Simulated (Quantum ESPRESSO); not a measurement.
# Neighbours in Pt, shell by shell

Pt (space group Fm3̄m, No. 225); a = 3.962 Å. Cell and atoms were relaxed with PBE in Quantum ESPRESSO.

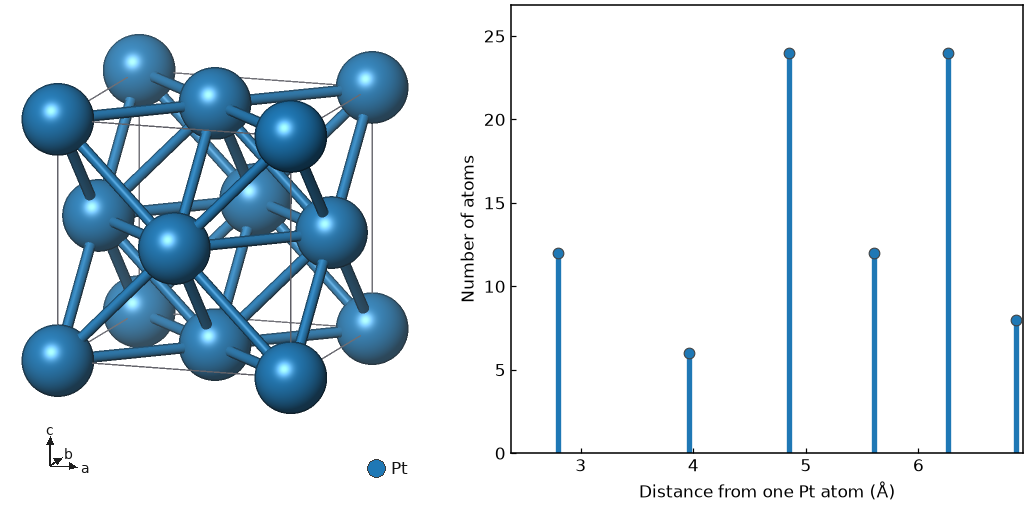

Counting outward from one Pt, the atoms come in shells: 12 Pt at 2.80 Å, 6 Pt at 3.96 Å, 24 Pt at 4.85 Å and 12 Pt at 5.60 Å. Twelve nearest neighbours, six at √2 and 24 at √3 times their distance mark a face-centred cubic lattice. These are the distances at which a pair distribution function of the crystal peaks.

| distance (Å) | element | atoms |
| --- | --- | --- |
| 2.802 | Pt | 12 |
| 3.962 | Pt | 6 |
| 4.852 | Pt | 24 |
| 5.603 | Pt | 12 |
| 6.265 | Pt | 24 |
| 6.862 | Pt | 8 |

The run (Quantum ESPRESSO's pw.x, cell relaxation, PBE, Pt, 1 atom, k-mesh 14×14×14, cutoff 612.3 eV) took 14 s on 4 MPI ranks of Arm Neoverse V1, shared host.

[This study's Quantum ESPRESSO runs used version 7.5.]
